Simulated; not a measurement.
# Atoms in ZnSiAs₂

ZnSiAs₂ (space group I4̄2d, No. 122), a = 5.595 Å and c = 10.904 Å. This is the relaxed structure, by PBE with D3(BJ) dispersion.

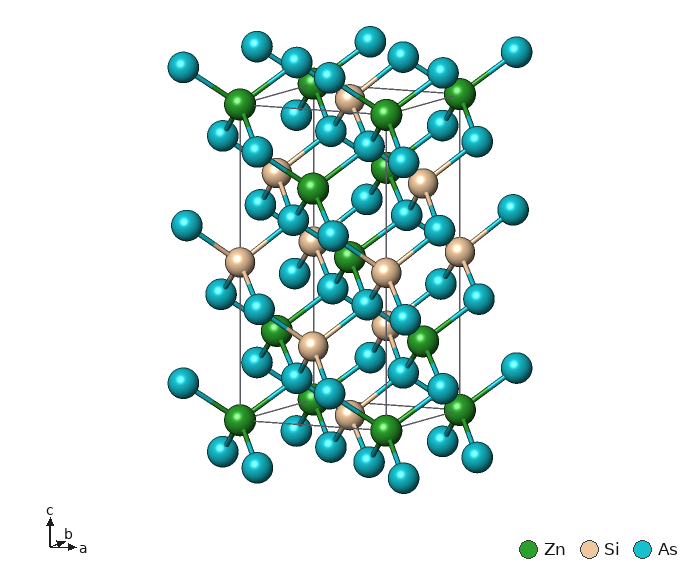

The frame is the conventional cell. Atoms beyond the cell are drawn where they complete the neighbours of those inside.

Around each Zn lie four As, at the corners of a tetrahedron, 2.44 Å away. Around each Si lie four As, at the corners of a regular tetrahedron, 2.36 Å away. The ZnAs₄ tetrahedra share corners with one another. The SiAs₄ tetrahedra share corners with one another. Each As is bound to two Si and two Zn. The bonds link all atoms into one three-dimensional net.

The conventional cell holds 4 formula units in 341.4 Å³, which makes a density of 4.73 g/cm³. The run says nothing on whether this crystal structure is the stable one.

Cost of the run (cell relaxation, PBE+D3(BJ), ZnSiAs2, 8 atoms, k-mesh 6×6×6, cutoff 420 eV): 29 s of wall time on 4 threads of Arm Neoverse V2, shared host.
